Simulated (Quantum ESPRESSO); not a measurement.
# Magnetic state of Li2CoCl4 from several starts

Aim: find out which collinear order of Li2CoCl4 costs least.

Calculated with Quantum ESPRESSO 7.5; PBE with U = 3.5 eV on Co d (ortho-atomic projectors); plane waves with GBRV 1.5 PBE potentials, no spin-orbit coupling.

## 1. The structure

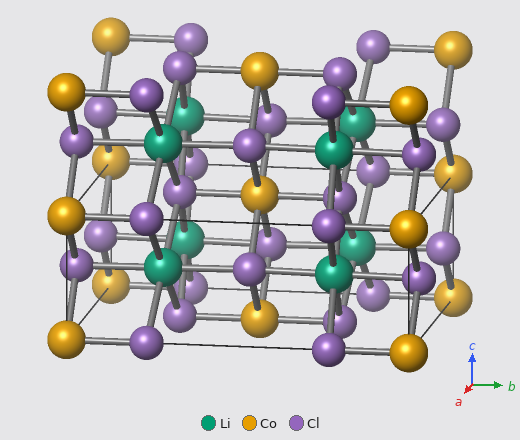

The cell as given, slightly off an axis (lithium teal, cobalt orange, chlorine purple). 1×1×2 cells are drawn. This picture shows the conventional cell, with its axes. Some periodic images of atoms are drawn too.

Structure file:

```cif
data_structure
_symmetry_space_group_name_H-M 'Cmmm'
_symmetry_Int_Tables_number 65
_cell_length_a 7.2384
_cell_length_b 9.8311
_cell_length_c 3.5895
_cell_angle_alpha 90.000
_cell_angle_beta 90.000
_cell_angle_gamma 90.000
_cell_volume 255.44
loop_
_atom_site_label
_atom_site_type_symbol
_atom_site_symmetry_multiplicity
_atom_site_Wyckoff_symbol
_atom_site_fract_x
_atom_site_fract_y
_atom_site_fract_z
_atom_site_occupancy
Li1 Li 4 f 0.25000 0.75000 0.50000 1
Co1 Co 2 a 0.00000 0.00000 0.00000 1
Cl1 Cl 4 h 0.77130 0.00000 0.50000 1
Cl2 Cl 4 i 0.50000 0.73353 0.00000 1
```

The cell comes from Materials Project 2023-11-01, a database of computed structures, and need not be the stable phase.

## 2. Start 1: ferro +

The signs are those of the starting moments on the seeded atoms, the atoms that are given a moment.

pw.in

```
&CONTROL
  calculation = 'scf'
  prefix = 'pwscf'
  outdir = './tmp'
  pseudo_dir = './pseudo'
  disk_io = 'nowf'
/
&SYSTEM
  ibrav = 0
  celldm(1) = 8
  nat = 7
  ntyp = 3
  ecutwfc = 40
  ecutrho = 280
  nbnd = 38
  occupations = 'smearing'
  smearing = 'fd'
  degauss = 0.00367493
  nspin = 2
  starting_magnetization(1) = 0
  starting_magnetization(2) = 0.1765
  starting_magnetization(3) = 0
/
&ELECTRONS
  conv_thr = 1.4d-08
  electron_maxstep = 150
  mixing_beta = 0.3
/
ATOMIC_SPECIES
Li      6.9400 li_pbe_v1.4.uspp.F.UPF
Co     58.9332 co_pbe_v1.2.uspp.F.UPF
Cl     35.4500 cl_pbe_v1.4.uspp.F.UPF
CELL_PARAMETERS alat
   0.8549172341114   -1.1611346323881    0.0000000000000
   0.8549172341114    1.1611346323881    0.0000000000000
   0.0000000000000    0.0000000000000    0.8478917851250
ATOMIC_POSITIONS crystal
Li      0.5000000000    0.0000000000    0.5000000000
Li      0.0000000000    0.5000000000    0.5000000000
Co      0.0000000000    0.0000000000    0.0000000000
Cl      0.7713001700    0.7713001700    0.5000000000
Cl      0.7664696000    0.2335304000    0.0000000000
Cl      0.2286998300    0.2286998300    0.5000000000
Cl      0.2335304000    0.7664696000    0.0000000000
K_POINTS automatic
6 6 6 0 0 0
HUBBARD {ortho-atomic}
U Co-3d 3.5000
```

Started as:

```sh
$ OMP_NUM_THREADS=1 mpirun -n 4 pw.x -nk 4 -in pw.in > pw.out
```

The program printed:

```text
Program PWSCF v.7.5 starts

     Message from routine setup:
     using ibrav=0 with symmetry is DISCOURAGED, use correct ibrav instead

     K-points division:     npool     =       4
     Subspace diagonalization in iterative solution of the eigenvalue problem:

     G-vector sticks info
     --------------------
     sticks:   dense  smooth     PW     G-vecs:    dense   smooth      PW
     Sum        2833    1627    491                68169    29437    4941

     Using Slab Decomposition

     bravais-lattice index     =            0
     lattice parameter (alat)  =       8.0000  a.u.
     unit-cell volume          =     861.8805 (a.u.)^3
     number of atoms/cell      =            7
     number of atomic types    =            3
     number of electrons       =        51.00
     number of Kohn-Sham states=           38
     kinetic-energy cutoff     =      40.0000  Ry
     charge density cutoff     =     280.0000  Ry
     scf convergence threshold =      1.4E-08
     mixing beta               =       0.3000
     number of iterations used =            8  plain     mixing
     Exchange-correlation=  SLA  PW   PBX  PBC
                           (   1   4   3   4   0   0   0)
     Hubbard projectors: ortho-atomic
     Hubbard parameters of DFT+U (Dudarev formulation) in eV:
     U(Co-3d) =  3.5000

     Internal variables: lda_plus_u =T, lda_plus_u_kind = 0

     Internal variables: orbital_resolved =F, hub_pot_fix =F, apply_U = F

     celldm(1)=   8.000000  celldm(2)=   0.000000  celldm(3)=   0.000000
     celldm(4)=   0.000000  celldm(5)=   0.000000  celldm(6)=   0.000000

     crystal axes: (cart. coord. in units of alat)
               a(1) = (   0.854917  -1.161135   0.000000 )
               a(2) = (   0.854917   1.161135   0.000000 )
               a(3) = (   0.000000   0.000000   0.847892 )

     reciprocal axes: (cart. coord. in units 2 pi/alat)
               b(1) = (  0.584852 -0.430613  0.000000 )
               b(2) = (  0.584852  0.430613 -0.000000 )
               b(3) = ( -0.000000  0.000000  1.179396 )

     PseudoPot. # 1 for Li read from file:
     li_pbe_v1.4.uspp.F.UPF
     Pseudo is Ultrasoft, Zval =  3.0
     Generated by new atomic code, or converted to UPF format
     Using radial grid of  751 points,  5 beta functions with:
                l(1) =   0
                l(2) =   0
                l(3) =   0
                l(4) =   1
                l(5) =   1
     Q(r) pseudized with 10 coefficients,  rinner =    1.150   1.150   1.150

     PseudoPot. # 2 for Co read from file:
     co_pbe_v1.2.uspp.F.UPF
     Pseudo is Ultrasoft + core correction, Zval = 17.0
     Generated by new atomic code, or converted to UPF format
     Using radial grid of  863 points,  6 beta functions with:
                l(1) =   0
                l(2) =   0
                l(3) =   1
                l(4) =   1
                l(5) =   2
                l(6) =   2
     Q(r) pseudized with  8 coefficients,  rinner =    1.200   1.200   1.200
                                                       1.200   1.200

     PseudoPot. # 3 for Cl read from file:
     cl_pbe_v1.4.uspp.F.UPF
     Pseudo is Ultrasoft + core correction, Zval =  7.0
     Generated by new atomic code, or converted to UPF format
     Using radial grid of  909 points,  6 beta functions with:
                l(1) =   0
                l(2) =   0
                l(3) =   1
                l(4) =   1
                l(5) =   2
                l(6) =   2
     Q(r) pseudized with  8 coefficients,  rinner =    1.300   1.300   1.300
                                                       1.300   1.300

     atomic species   valence    mass     pseudopotential
     Li                3.00     6.94000     Li( 1.00)
     Co               17.00    58.93320     Co( 1.00)
     Cl                7.00    35.45000     Cl( 1.00)

     Starting magnetic structure
     atomic species   magnetization
     Li              0.000
     Co              0.176
     Cl              0.000

      8 Sym. Ops., with inversion, found

   Cartesian axes

     site n.     atom                  positions (alat units)
         1        Li     tau(   1) = (   0.4274586  -0.5805673   0.4239459  )
         2        Li     tau(   2) = (   0.4274586   0.5805673   0.4239459  )
         3        Co     tau(   3) = (   0.0000000   0.0000000   0.0000000  )
         4        Cl     tau(   4) = (   1.3187956  -0.0000000   0.4239459  )
         5        Cl     tau(   5) = (   0.8549172  -0.6188142   0.0000000  )
         6        Cl     tau(   6) = (   0.3910389  -0.0000000   0.4239459  )
         7        Cl     tau(   7) = (   0.8549172   0.6188142   0.0000000  )

     number of k points=    52  Fermi-Dirac smearing, width (Ry)=  0.0037
                       cart. coord. in units 2pi/alat
        k(    1) = (   0.0000000   0.0000000   0.0000000), wk =   0.0046296
        k(    2) = (   0.0000000   0.0000000   0.1965660), wk =   0.0092593
        k(    3) = (   0.0000000   0.0000000   0.3931319), wk =   0.0092593
        k(    4) = (   0.0000000   0.0000000  -0.5896979), wk =   0.0046296
        k(    5) = (   0.0974753   0.0717689   0.0000000), wk =   0.0185185
        [... 47 further k-points ...]

     Dense  grid:    68169 G-vectors     FFT dimensions: (  64,  64,  40)

     Smooth grid:    29437 G-vectors     FFT dimensions: (  48,  48,  27)

     Check: negative core charge=   -0.000010
     Generating pointlists ...
     new r_m :   0.2400 (alat units)  1.9196 (a.u.) for type    1
     new r_m :   0.2237 (alat units)  1.7897 (a.u.) for type    2
     new r_m :   0.2237 (alat units)  1.7897 (a.u.) for type    3

     Initial potential from superposition of free atoms

     starting charge      49.0985, renormalised to      51.0000

     negative rho (up, down):  3.092E-02 3.100E-02

     STARTING HUBBARD OCCUPATIONS:

     =================== HUBBARD OCCUPATIONS ===================
     ------------------------ ATOM    3 ------------------------
     Tr[ns(  3)] (up, down, total) =   5.00000  2.00000  7.00000
     Atomic magnetic moment for atom   3 =   3.00000
     [... lines left out ...]
     Number of occupied Hubbard levels =    7.0000

     Atomic wfc used for Hubbard projectors are orthogonalized

     Starting wfcs are   39 randomized atomic wfcs

     Self-consistent Calculation

     iteration #  1     ecut=    40.00 Ry     beta= 0.30
     Davidson diagonalization with overlap
     ethr =  1.00E-02,  avg # of iterations =  5.9

     =================== HUBBARD OCCUPATIONS ===================
     ------------------------ ATOM    3 ------------------------
     Tr[ns(  3)] (up, down, total) =   4.61711  0.54349  5.16060
     Atomic magnetic moment for atom   3 =   4.07361
     [... lines left out ...]
     Number of occupied Hubbard levels =    5.1606

     negative rho (up, down):  3.072E-02 3.064E-02

     total energy              =    -458.36247150 Ry
     estimated scf accuracy    <       7.61203722 Ry

     total magnetization       =     4.15 Bohr mag/cell
     absolute magnetization    =     4.34 Bohr mag/cell

     iteration #  2     ecut=    40.00 Ry     beta= 0.30
     Davidson diagonalization with overlap
     ethr =  1.00E-02,  avg # of iterations =  3.1

     negative rho (up, down):  3.024E-02 3.009E-02

     total energy              =    -459.83212721 Ry
     estimated scf accuracy    <      12.44449372 Ry

     total magnetization       =     0.77 Bohr mag/cell
     absolute magnetization    =     0.79 Bohr mag/cell

     iteration #  3     ecut=    40.00 Ry     beta= 0.30
     Davidson diagonalization with overlap
     ethr =  1.00E-02,  avg # of iterations =  2.0

     negative rho (up, down):  2.987E-02 2.961E-02

     total energy              =    -461.05961050 Ry
     estimated scf accuracy    <       0.13625641 Ry

     total magnetization       =     3.00 Bohr mag/cell
     absolute magnetization    =     3.02 Bohr mag/cell

     [... further iterations left out ...]

     iteration # 19     ecut=    40.00 Ry     beta= 0.30
     Davidson diagonalization with overlap
     ethr =  1.63E-07,  avg # of iterations =  1.8

     negative rho (up, down):  2.891E-02 2.823E-02

     total energy              =    -461.18889491 Ry
     estimated scf accuracy    <       0.00000035 Ry

     total magnetization       =     3.00 Bohr mag/cell
     absolute magnetization    =     3.05 Bohr mag/cell

     iteration # 20     ecut=    40.00 Ry     beta= 0.30
     Davidson diagonalization with overlap
     ethr =  6.87E-10,  avg # of iterations =  5.5

     negative rho (up, down):  2.891E-02 2.823E-02

     total energy              =    -461.18889542 Ry
     estimated scf accuracy    <       0.00000016 Ry

     total magnetization       =     3.00 Bohr mag/cell
     absolute magnetization    =     3.05 Bohr mag/cell

     iteration # 21     ecut=    40.00 Ry     beta= 0.30
     Davidson diagonalization with overlap
     ethr =  3.23E-10,  avg # of iterations =  2.2

     negative rho (up, down):  2.891E-02 2.822E-02

     total energy              =    -461.18889568 Ry
     estimated scf accuracy    <       0.00000004 Ry

     total magnetization       =     3.00 Bohr mag/cell
     absolute magnetization    =     3.05 Bohr mag/cell

     iteration # 22     ecut=    40.00 Ry     beta= 0.30
     Davidson diagonalization with overlap
     ethr =  7.22E-11,  avg # of iterations =  2.2

     negative rho (up, down):  2.891E-02 2.822E-02

     Magnetic moment per site  (integrated on atomic sphere of radius R)
     atom   1 (R=0.240)  charge=  2.2598  magn=  0.0007
     atom   2 (R=0.240)  charge=  2.2598  magn=  0.0007
     atom   3 (R=0.224)  charge= 14.9197  magn=  2.5716
     atom   4 (R=0.224)  charge=  4.9855  magn=  0.0806
     atom   5 (R=0.224)  charge=  4.9998  magn=  0.0456
     atom   6 (R=0.224)  charge=  4.9855  magn=  0.0806
     atom   7 (R=0.224)  charge=  4.9998  magn=  0.0456

     End of self-consistent calculation

     =================== HUBBARD OCCUPATIONS ===================
     ------------------------ ATOM    3 ------------------------
     Tr[ns(  3)] (up, down, total) =   4.97885  2.35032  7.32918
     Atomic magnetic moment for atom   3 =   2.62853
     [... lines left out ...]
     Number of occupied Hubbard levels =    7.3292

     Number of k-points >= 100: set verbosity='high' to print the bands.

     the Fermi energy is     4.8871 ev

!    total energy              =    -461.18889571 Ry
     estimated scf accuracy    <          4.3E-09 Ry
     smearing contrib. (-TS)   =      -0.00000000 Ry
     internal energy E=F+TS    =    -461.18889571 Ry

     The total energy is F=E-TS. E is the sum of the following terms:
     one-electron contribution =    -366.12835235 Ry
     hartree contribution      =     197.64263643 Ry
     xc contribution           =     -77.59645761 Ry
     ewald contribution        =    -215.15337507 Ry
     Hubbard energy            =       0.04665288 Ry

     total magnetization       =     3.00 Bohr mag/cell
     absolute magnetization    =     3.05 Bohr mag/cell

     convergence has been achieved in  22 iterations

=------------------------------------------------------------------------------=
   JOB DONE.
=------------------------------------------------------------------------------=
```

The job ended after 2.6 min (4 MPI ranks of Arm Neoverse V1, shared host; peak memory 0.86 GiB).

Spin moment in the atom's sphere by atom:

```
atom  spin moment in the atom's sphere (μB)
 Li1                                   0.00
 Li2                                   0.00
 Co3                                   2.57
 Cl4                                   0.08
 Cl5                                   0.05
 Cl6                                   0.08
 Cl7                                   0.05
```

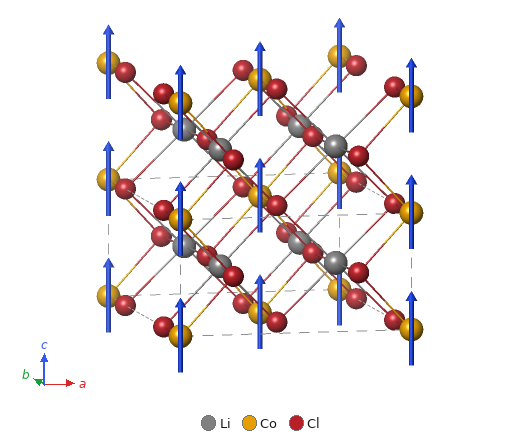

Spin moment in the atom's sphere as arrows, the longest 2.57 μB. Up and down stand for the sign. Arrows give size and sign along the axis of quantisation, drawn up and down the page. 1×1×2 conventional cells are drawn. Some periodic images of atoms are drawn too.

Read from the output:

```
smearing term TS       : 2.15e-11 eV
magnetization          : 3 μB
absolute magnetization : 3.052 μB
final state            : ferromagnetic
```

(Continued in part 2 of 3.)

[Logs and program files are shortened in this print: banners, set-up blocks, solver, clock and traceback lines can be left out without a mark of their own.]

[Logs are printed without paths, hosts, clocks, repeated set-up lines and the standing remarks that a program may print on its own settings, such as how far it seeks lower states.]

[Hosts, paths, dates, database ids (printed as entryN), source tags and the programs' standing remarks are cut or masked in the printed files.]

[Where a cell is said to come from a database of computed structures, the database is the Materials Project.]
